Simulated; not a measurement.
**Run report: Mn$_{3}$Sb, single-point calculation**

The run: single-point calculation of Mn$_{3}$Sb (4 atoms in the cell). Method and program: DFT BLYP, scalar-relativistic, plane waves, PAW, spin-polarised.

The structure derives from an entry of the Crystallography Open Database. It belongs to a series of runs on one base structure; here: volume 14.531 Å³/atom. Figures and captions count atoms from 1; the log counts them from 0 in places.

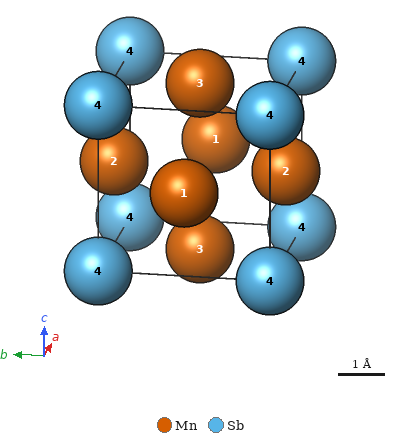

*The structure as given in the input (spheres-only view of the cell of the calculation, seen at an oblique angle; atoms are numbered from 1 in the order of the input). An atom can appear more than once, as a periodic image.*

**Results in brief**

| quantity | value |
| --- | --- |
| outcome | converged |
| space group (tolerance 0.01 Å) | Pm-3m (221) |
| electrons treated | 60 |
| free energy | −18218.5716 eV |
| Fermi energy | 17.273 eV |
| gap on the k-point mesh | none (metallic) |
| net moment of the cell | 6.14 μB |
| integrated absolute moment | 6.47 μB |
| pressure | 0.00 GPa |
| largest force (length of the vector) | under 0.001 eV/Å |
| hardware | 4 threads of Arm Neoverse V2, 24 GiB of memory available, shared host |
| wall time | 5 s (CPU time 18 s) |
| peak memory | 0.5 GiB |

**The input**
```yaml
crystal:
  lattice:
    - [3.8736392642, 0.0, 0.0]
    - [0.0, 3.8736392642, 0.0]
    - [0.0, 0.0, 3.8736392642]
  atoms:
    - { symbol: Mn, position: [0.0, 0.5, 0.5], spin: 2.26 }
    - { symbol: Mn, position: [0.5, 0.0, 0.5], spin: 2.26 }
    - { symbol: Mn, position: [0.5, 0.5, 0.0], spin: 2.26 }
    - { symbol: Sb, position: [0.0, 0.0, 0.0] }
basis:
  ecutwfc: 420
  ecutrho_ratio: 4
kpoints:
  mp_grid: { grid: [8, 8, 8] }
hamiltonian:
  xc: blyp
scf:
  occupations: { method: gaussian, width: 0.05 }
output:
  forces: true
  stress: true
  eigenvalues: true
  populations: true
magnetization:
  spin_polarized: true
```

Run as:
```bash
dft run input.yaml --threads 4 --pin off --max-ram 8192MiB --backend cpu --events-out ev --progress --plain --runs-dir out
```

**The program's output**
```
Engine: dft, aarch64-unknown-linux-gnu
Pseudopotentials: kind: paw
Pseudopotential: Mn, paw, valence charge 15, recommended cutoff 420 eV (normal), Mn.paw
Pseudopotential: Sb, paw, valence charge 15, recommended cutoff 420 eV (normal), Sb.paw
Functional definition: BLYP
  parameter beta = 0.0042
  parameter a = 0.04918
  parameter b = 0.132
  parameter c = 0.2533
  parameter d = 0.349
  exchange = b88_x(beta = beta)
  correlation = lyp_c(a = a, b = b, c = c, d = d)
Crystal: 4 atoms, lattice volume = 58.124 Å³
Basis set: ecut = 420 eV, 1141 PW (Γ), exchange–correlation on 54×54×54 points (8 copies of the dense FFT grid, shifted against one another)
Bands: 41, of which v1, the nominal top of the filled ones, is band 30 counted from 1 (29 counted from 0)
Symmetry: 48 space group operations
Space group: Pm-3m (ITA 221), of the structure as read, at distance tolerance 3.9e-5 Å
Magnetic group: BNS 221.92 (UNI 1594), of the structure as read, at distance tolerance 3.9e-5 Å
k-points: 35 of 512
Non-local potential: Mn, projectors of the file, l = 0: 3, l = 1: 2, l = 2: 3, l = 3: 1
Non-local potential: Sb, projectors of the file, l = 0: 2, l = 1: 2, l = 2: 2, l = 3: 2
PAW form: soft (Blöchl's): semilocal exchange-correlation on the pseudo side does not see the compensation charge
PAW frozen core: Mn, regenerated for the run's functional, and the local potential with it (the file was generated under x = pbe(κ = 0.804, μ = 0.2195149727645171), c = pbe(β = 0.06672455060314922))
PAW frozen core: Sb, regenerated for the run's functional, and the local potential with it (the file was generated under x = pbe(κ = 0.804, μ = 0.2195149727645171), c = pbe(β = 0.06672455060314922))
PAW one-centre angular grid: Mn, 590 points (default); XC on 64 Gauss nodes
PAW one-centre angular grid: Sb, 590 points (default); XC on 64 Gauss nodes
Initial density: superposition of atomic densities (chi_scale 0.1, normalization cell)
Starting moments: Σ|m| = 6.78 μB on 3 of 4 sites
Initial wavefunctions: pseudopotential atomic-orbital guess
Functional: x = b88, c = lyp
iter 1 solved again at ethr=1.97e-3 eV; its pass at ethr=3.10e-3 eV (dr2=1.18e0 eV) is discarded
SCF iter   1: F=—  HF=-18216.375937 eV  |F-HF|=—  |Δ(HF+E_count)|=         —  Δρ=3.31e-2 (↑3.25e-2 ↓3.31e-2)  dr2=1.18e0  dr2_m=3.17e-1  M=6.040 μB ∫|m|=6.258 μB  β_m=0.30  ethr=1.97e-3  ⟨swp⟩=1.2  Hψ=13530  notcnv=0
Mixer restart at iter 1: flushing history
preconditioner: auto → Kerker (q_TF=auto, 2.743 Å⁻¹)  [metal: Δε(μ)=0.010 eV  Ē_g=13.394 eV  σ=0.050 eV  W_gap=0.12  n_scr=18 (ndim 8)  ℏωp=29.2 eV  f_vac=0.000  D(μ)=1.29/eV (n_scr^D=6)]
spin=Collinear: Kerker preconditioning applied to the charge; magnetization (m = ρ↑ − ρ↓) channel mixes plain (no charge-response kernel on spin).
SCF iter   2: F=—  HF=-18216.578815 eV  |F-HF|=—  |Δ(HF+E_count)|=   2.03e-1  Δρ=2.27e-2 (↑2.01e-2 ↓2.27e-2)  dr2=6.85e-1  dr2_m=1.75e-1  M=6.174 μB ∫|m|=6.433 μB  β_m=0.45  ethr=1.97e-3  ⟨swp⟩=2.4  Hψ=4091  notcnv=0
SCF iter   3: F=—  HF=-18217.709873 eV  |F-HF|=—  |Δ(HF+E_count)|=    1.13e0  Δρ=1.80e-2 (↑1.80e-2 ↓1.50e-2)  dr2=6.67e-1  dr2_m=7.06e-2  M=6.218 μB ∫|m|=6.511 μB  β_m=0.73  ethr=1.14e-3  ⟨swp⟩=2.1  Hψ=3863  notcnv=0  defer=125
SCF iter   4: F=—  HF=-18218.599729 eV  |F-HF|=—  |Δ(HF+E_count)|=   8.90e-1  Δρ=4.62e-3 (↑4.62e-3 ↓4.54e-3)  dr2=1.18e-1  dr2_m=1.26e-4  M=6.180 μB ∫|m|=6.509 μB  β_m=0.86  ethr=1.11e-3  ⟨swp⟩=3.0  Hψ=4915  notcnv=0  defer=216
SCF iter   5: F=—  HF=-18218.561071 eV  |F-HF|=—  |Δ(HF+E_count)|=         —  Δρ=6.52e-3 (↑6.52e-3 ↓3.09e-3)  dr2=3.64e-2  dr2_m=1.87e-3  M=6.129 μB ∫|m|=6.442 μB  β_m=0.86  ethr=1.96e-4  ⟨swp⟩=2.5  Hψ=4526  notcnv=0  defer=218
Mixer restart at iter 5: flushing history
SCF iter   6: F=—  HF=-18218.578029 eV  |F-HF|=—  |Δ(HF+E_count)|=   1.70e-2  Δρ=3.89e-3 (↑3.89e-3 ↓1.30e-3)  dr2=6.86e-3  dr2_m=1.09e-3  M=6.157 μB ∫|m|=6.478 μB  β_m=0.72  ethr=6.07e-5  ⟨swp⟩=2.5  Hψ=5631  notcnv=0  defer=218
SCF iter   7: F=—  HF=-18218.571591 eV  |F-HF|=—  |Δ(HF+E_count)|=   6.44e-3  Δρ=1.47e-3 (↑1.47e-3 ↓8.88e-4)  dr2=3.01e-3  dr2_m=5.75e-5  M=6.140 μB ∫|m|=6.455 μB  β_m=0.76  ethr=1.14e-5  ⟨swp⟩=2.0  Hψ=5311  notcnv=0  defer=218
SCF iter   8: F=—  HF=-18218.571642 eV  |F-HF|=—  |Δ(HF+E_count)|=   5.09e-5  Δρ=2.32e-4 (↑2.32e-4 ↓1.66e-4)  dr2=6.07e-5  dr2_m=2.79e-6  M=6.144 μB ∫|m|=6.461 μB  β_m=0.88  ethr=5.02e-6  ⟨swp⟩=2.0  Hψ=4120  notcnv=0  defer=218
SCF iter   9: F=—  HF=-18218.571650 eV  |F-HF|=—  |Δ(HF+E_count)|=   7.65e-6  Δρ=6.60e-5 (↑6.60e-5 ↓6.43e-5)  dr2=1.18e-5  dr2_m=5.68e-8  M=6.144 μB ∫|m|=6.460 μB  β_m=0.90  ethr=1.01e-7  ⟨swp⟩=2.0  Hψ=3895  notcnv=0  defer=216
SCF iter  10: F=—  HF=-18218.571648 eV  |F-HF|=—  |Δ(HF+E_count)|=   1.41e-6  Δρ=2.27e-5 (↑2.27e-5 ↓1.74e-5)  dr2=1.04e-6  dr2_m=1.85e-8  M=6.144 μB ∫|m|=6.460 μB  β_m=0.95  ethr=1.96e-8  ⟨swp⟩=2.2  Hψ=3889  notcnv=0  defer=216
SCF iter  11: F=—  HF=-18218.571648 eV  |F-HF|=—  |Δ(HF+E_count)|=   6.96e-8  Δρ=1.63e-5 (↑1.63e-5 ↓8.80e-6)  dr2=3.80e-7  dr2_m=8.57e-9  M=6.144 μB ∫|m|=6.460 μB  β_m=0.98  ethr=1.73e-9  ⟨swp⟩=2.2  Hψ=4029  notcnv=0  defer=216
SCF iter  12: F=—  HF=-18218.571648 eV  |F-HF|=—  |Δ(HF+E_count)|=   1.17e-8  Δρ=5.01e-6 (↑5.01e-6 ↓2.56e-6)  dr2=2.79e-8  dr2_m=9.16e-10  M=6.144 μB ∫|m|=6.460 μB  β_m=0.99  ethr=6.34e-10  ⟨swp⟩=2.0  Hψ=3541  notcnv=0  defer=216
SCF iter  13: F=-18218.571648 eV  HF=-18218.571648 eV  |F-HF|=7.64e-11  |Δ(HF+E_count)|=   2.32e-9  Δρ=3.00e-7 (↑3.00e-7 ↓2.36e-7)  dr2=1.07e-10  dr2_m=1.62e-12  M=6.144 μB ∫|m|=6.460 μB  ethr=4.66e-11  ⟨swp⟩=7.7  Hψ=11385  notcnv=0
SCF 1 converged in 13 iterations: F = -18218.571648 eV  dr2 = 1.07e-10
  greatest PAW one-centre occupation: 1.002 electrons in one spin orbital (limit 2), on the Mn atom at site 2 (counted from 0), in its partial waves of l = 1
```

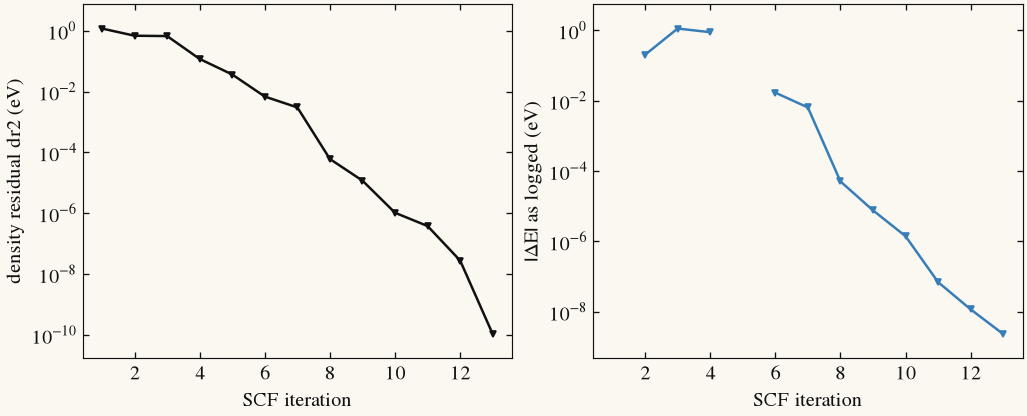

*Convergence of the self-consistent field: density residual dr2 and size of the energy change against the SCF iteration.*

The residual falls at every step.

```
SCF converged after 13 iterations
Magnetization: 6.1438 μB (33.0719 up, 26.9281 down)
Absolute magnetization: 6.4657 μB (∫|ρ↑−ρ↓|, with the PAW one-centre terms)
Spin contamination: 0.0920 ħ² per cell (⟨S²⟩ above its minimum at these occupations)
Per-site moments (μB) at R_I (Å): [(2.0578472866453317, 1.129869094029344), (2.05784728664533, 1.129869094029344), (2.057847286645331, 1.129869094029344), (-0.09118721793835229, 1.129869094029344)]
Free energy (F): -18218.571648 eV
Harris-Foulkes:  -18218.571648 eV  (|F-HF|=7.64e-11)
Internal energy: -18218.569786 eV  (E = F + TS)
E sigma→0 (E₀):  -18218.570717 eV
Entropy (-TS):   -0.001862 eV (-0.466 meV/atom)
Fermi energy:    17.272828 eV
--- Per-component energies (eV) ---
  E_band       = -655.442364
  E_kinetic    = 1131.088123
  E_local      = -6578.108742  (includes V_loc(G=0)·N_el)
  E_nonlocal   = 1088.147141
  E_hartree    = 2812.879469
  E_xc         = -473.753802
  E_vxc        = -524.633208  (∫ρ·V_xc dr)
  E_paw        = -8529.210726  (= ΣΔE_a)
  E_vpaw       = -1397.693858  (= ΣTr[D̂ρ^β])
  E_aug_tail   = -0.000031  (compensation charges beyond the density's cutoff)
  E_ewald      = -7669.577049
  E_core_change = -0.034170  (= ΣΔE_core)
  E_smearing   = -0.001862  (= −TS)
  E_closure    = -0.000000  (closes the sum)
  Σ components = -18218.571648   (vs F -18218.571648, Δ=0.00e0)
--- Forces (eV/Å), atoms counted from 1 ---
  atom   1  Mn     0.00000000    -0.00000000    -0.00000000
  atom   2  Mn     0.00000000    -0.00000000     0.00000000
  atom   3  Mn     0.00000000     0.00000000     0.00000000
  atom   4  Sb    -0.00000000     0.00000000     0.00000000
  max |Σ_I F_I| component: 9.47e-29 eV/Å
--- Stress (GPa, compression-positive) ---
       -0.002870       0.000000       0.000000
        0.000000      -0.002870       0.000000
        0.000000       0.000000      -0.002870
  P = ⅓ Tr σ = -0.0029 GPa (-0.029 kbar)
--- Band table (eV; the first three rows and the last of 70) ---
  k-point 0 ↑: bands = ["-62.4807", "-62.4368", "-62.4368", "-31.4090", "-31.4090", "-31.4090", "-31.3438", "-31.3438", "-31.3438", "-31.1318", "-31.1318", "-31.1318", "-11.9027", "-11.9027", "-11.8972", "-11.8972", "-11.8972", "5.0920", "12.9355", "13.8810", "13.8810", "14.4274", "14.4274", "14.4274", "15.5629", "15.5629", "15.5629", "16.0821", "16.0821", "16.0821", "16.7404", "16.7404", "17.3859", "17.9898", "17.9898", "17.9898", "19.7602", "23.5098", "23.5098", "25.7241", "25.7241"]
  k-point 1 ↑: bands = ["-62.4792", "-62.4383", "-62.4368", "-31.4057", "-31.4057", "-31.4049", "-31.3450", "-31.3450", "-31.3442", "-31.1368", "-31.1340", "-31.1340", "-11.9021", "-11.8999", "-11.8972", "-11.8969", "-11.8969", "5.2266", "12.9046", "13.4544", "13.9952", "14.2433", "14.2433", "14.4736", "15.4273", "15.4410", "15.4410", "16.0229", "16.4803", "16.4803", "16.6983", "16.7343", "17.3062", "17.9900", "18.0045", "18.0045", "20.2254", "23.4900", "23.7562", "25.4738", "25.4738"]
  k-point 2 ↑: bands = ["-62.4751", "-62.4423", "-62.4367", "-31.3970", "-31.3970", "-31.3943", "-31.3487", "-31.3487", "-31.3452", "-31.1496", "-31.1393", "-31.1393", "-11.9007", "-11.8969", "-11.8962", "-11.8962", "-11.8931", "5.6011", "11.9270", "13.4310", "13.8851", "13.8851", "14.3117", "14.6024", "15.4167", "15.4844", "15.4844", "15.8630", "16.5132", "16.6952", "16.7714", "16.7714", "17.0951", "17.9906", "18.3835", "18.3835", "20.6209", "23.4333", "24.0056", "24.4302", "24.4302"]
  k-point 34 ↓: bands = ["-60.2142", "-60.2142", "-60.2142", "-29.2828", "-29.2260", "-29.2260", "-29.2260", "-29.0455", "-29.0455", "-29.0455", "-29.0227", "-29.0227", "-11.9235", "-11.9235", "-11.9235", "-11.8980", "-11.8980", "7.4551", "13.3176", "13.3176", "13.3176", "14.6484", "14.6484", "14.6484", "17.0843", "17.0843", "17.0843", "17.4550", "18.4217", "18.4217", "18.4217", "18.6301", "18.6301", "19.2898", "19.2898", "19.2898", "19.4807", "22.5144", "22.5144", "22.5144", "31.0005"]
--- Löwdin populations: 4 sites ---
  site symbol       q [e]    m [muB]
     0     Mn     14.7385     2.1320
     1     Mn     14.7385     2.1320
     2     Mn     14.7385     2.1320
     3     Sb     15.1918    -0.2229
  spilling = 0.009879 (of n_electrons = 60.000000)
```

**File populations.tsv**
```
# site	symbol	l	j	q_up	q_dn
# orbitals = lowdin
# n_electrons = 60.000000
# spilling = 0.009879
0	Mn	0_3S	-	0.999319	0.999401
0	Mn	0_4S	-	0.352190	0.351454
0	Mn	1_3P	-	2.998211	2.998024
0	Mn	2_3D	-	4.085497	1.954387
1	Mn	0_3S	-	0.999319	0.999401
1	Mn	0_4S	-	0.352190	0.351454
1	Mn	1_3P	-	2.998211	2.998024
1	Mn	2_3D	-	4.085497	1.954387
2	Mn	0_3S	-	0.999319	0.999401
2	Mn	0_4S	-	0.352190	0.351454
2	Mn	1_3P	-	2.998211	2.998024
2	Mn	2_3D	-	4.085497	1.954387
3	Sb	0_5S	-	0.818116	0.784128
3	Sb	1_5P	-	1.667812	1.927027
3	Sb	2_4D	-	4.998517	4.996228
```

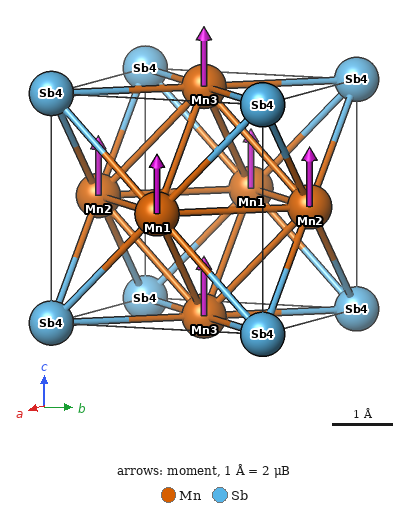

*Magnetic moments of the sites as pink arrows (ball-and-stick view of the cell of the calculation, seen slightly off an axis; atoms are numbered from 1 in the order of the input); small moments hardly show. The run is collinear, so the axis drawn is arbitrary.*

Site moments: all 3 Mn atoms (2.06 μB); Sb4 (−0.09 μB). They are counted near the atoms and needn't add up to the moment of the cell.

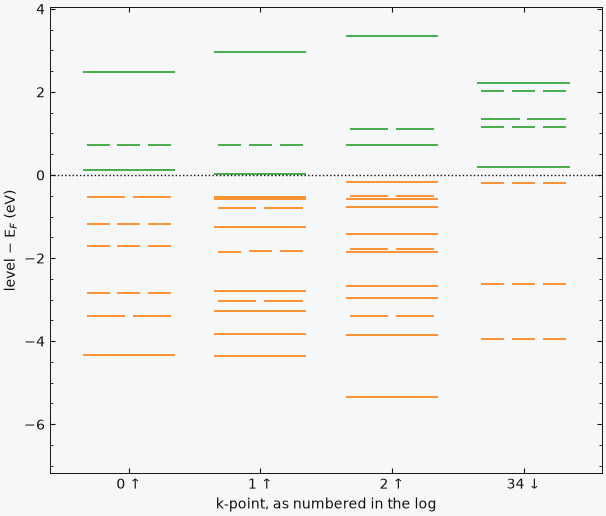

*Kohn–Sham levels near the Fermi level (dotted) at the few k-points that the log prints; levels within 0.02 eV of each other stand side by side.*

The system is metallic on the full mesh.
